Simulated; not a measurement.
**CHB+ (quartet): inputs that go wrong**

2 inputs are run for CHB+ (quartet) as typed; the log has to tell whether the result can be used and what must change.

The runs use an electronic-structure code, Gaussian basis; the settings change from run to run.

25 further runs of the same task are left out: 1 for a mislabelled method, 7 that didn't finish, 17 set aside as unsound or not needed.

### Step 1. What is computed

The geometry is a PBE0/def2-TZVP stationary point (not a proven minimum) of the parent state, kept for this charge and spin.

3 atoms, charge 1, spin multiplicity 4.

Atoms are counted from 1 here; the program's logs count them from 0.

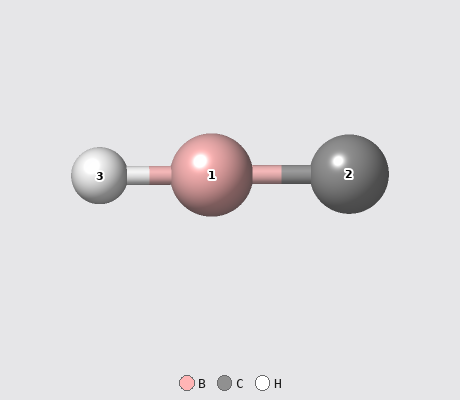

The geometry (boron pink, carbon grey, hydrogen white); atoms are numbered from 1 in the order of the file.

### Step 2. Attempt 1

in.yaml reads:

```yaml
crystal:
  periodic: [false, false, false]
  atoms:
    - {symbol: B, position_ang: [0.000000, 0.000000, 0.090069]}
    - {symbol: C, position_ang: [0.000000, 0.000000, -1.358850]}
    - {symbol: H, position_ang: [0.000000, 0.000000, 1.268781]}
basis:
  gaussian: {orbitals: "6-31G*"}
total_charge: 1
magnetization: {spin_polarized: false, initial_magnetization: 3}
correlation: {method: sc_nevpt2, electrons: outside_noble_gas, active_space: {window: {electrons: 7, orbitals: 5}}}
output: {forces: true}
```

The run is started by

```bash
$ dft run in.yaml --threads 1 --pin off --events-out ev --progress --plain --max-ram 2393MiB
```

The log of the run:

```text
Functional definition: HF
  name "HF"
  cite "Fock, Z. Phys. 61, 126 (1930) doi:10.1007/BF01340294"
  parent pbe
  exchange = exact_x
  correlation = 0
315 factors; integrals over basis functions are off by at most 1.3e-3 eV
mean field evaluation 1: about -1703.1106 eV, gradient 1.1e1 eV
mean field evaluation 2: about -1703.1220 eV, gradient 1.1e1 eV
mean field evaluation 4: about -1704.9203 eV, gradient 3.2e0 eV
mean field evaluation 8: about -1705.0243 eV, gradient 1.6e-1 eV
mean field -1705.02446152 eV, -62.6584932538 hartree, gradient 2.0e-6 eV, S^2 3.750000; 0 other end points of the search recorded, 0 dependent functions left out
reference -1705.02446152 eV, -62.6584932538 hartree; 7, 4 occupied and 25, 28 virtual orbitals, 315 factors
state -1705.02446152 eV, -62.6584932538 hartree
state -1705.02446152 eV, -62.6584932538 hartree; corrected -1707.48382039 eV, -62.7488730252 hartree
the calculation of the forces begins
Error: an active orbital is full or empty, and SC-NEVPT2 has no forces then: leave it out of the active space
```

Wall time 0.21 s (1 thread of Arm Neoverse V1, shared host).

Diagnosis: The run stopped with an error. It says: «an active orbital is full or empty, and SC-NEVPT2 has no forces then: leave it out of the active space». Cure: drop the forces, or choose an active space whose orbitals are all partly filled.

### Step 3. Attempt 2

in.yaml reads:

```yaml
crystal:
  periodic: [false, false, false]
  atoms:
    - {symbol: B, position_ang: [0.000000, 0.000000, 0.090069]}
    - {symbol: C, position_ang: [0.000000, 0.000000, -1.358850]}
    - {symbol: H, position_ang: [0.000000, 0.000000, 1.268781]}
basis:
  gaussian: {orbitals: 6-31G}
total_charge: 1
magnetization: {spin_polarized: false, initial_magnetization: 3}
correlation: {method: fic_mrcisd_q, electrons: outside_noble_gas, active_space: {window: {electrons: 5, orbitals: 5}, states: [{multiplicity: 4, irrep: 12, weights: [1]}]}}
accuracy: high
```

Same command.

The log of the run:

```text
Functional definition: HF
  name "HF"
  cite "Fock, Z. Phys. 61, 126 (1930) doi:10.1007/BF01340294"
  parent pbe
  exchange = exact_x
  correlation = 0
462 factors; integrals over basis functions are off by at most 2.7e-9 eV
mean field evaluation 1: about -1702.5268 eV, gradient 1.1e1 eV
mean field evaluation 2: about -1702.5336 eV, gradient 1.1e1 eV
mean field evaluation 4: about -1704.4304 eV, gradient 3.4e0 eV
mean field evaluation 8: about -1704.5294 eV, gradient 1.6e-1 eV
mean field -1704.52956179 eV, -62.6403060241 hartree, gradient 2.1e-8 eV, S^2 3.750000; 0 other end points of the search recorded, 0 dependent functions left out
reference -1704.52956179 eV, -62.6403060241 hartree; 7, 4 occupied and 13, 16 virtual orbitals, 462 factors
Error: the irrep 12 is not accepted for these orbitals, which take A1, B1, B2, A2, or 1 to 4
```

Run time: 0.15 s. Hardware: 1 thread of Arm Neoverse V1, shared host.

What is wrong: The run stopped with an error. The symmetry label isn't in the molecule's group. Fix: name an irrep that the log lists.

### Step 4. Summary

```
attempt                level                ended                                                                                                   cause    time
      1   NEVPT2(7,5)/6-31G*  stopped by an error  an active orbital is full or empty, and SC-NEVPT2 has no forces then: leave it out of the active space  0.21 s
      2  MRCISD+Q(5,5)/6-31G  stopped by an error                                                        the symmetry label isn't in the molecule's group  0.15 s
```

2 stopped by an error.
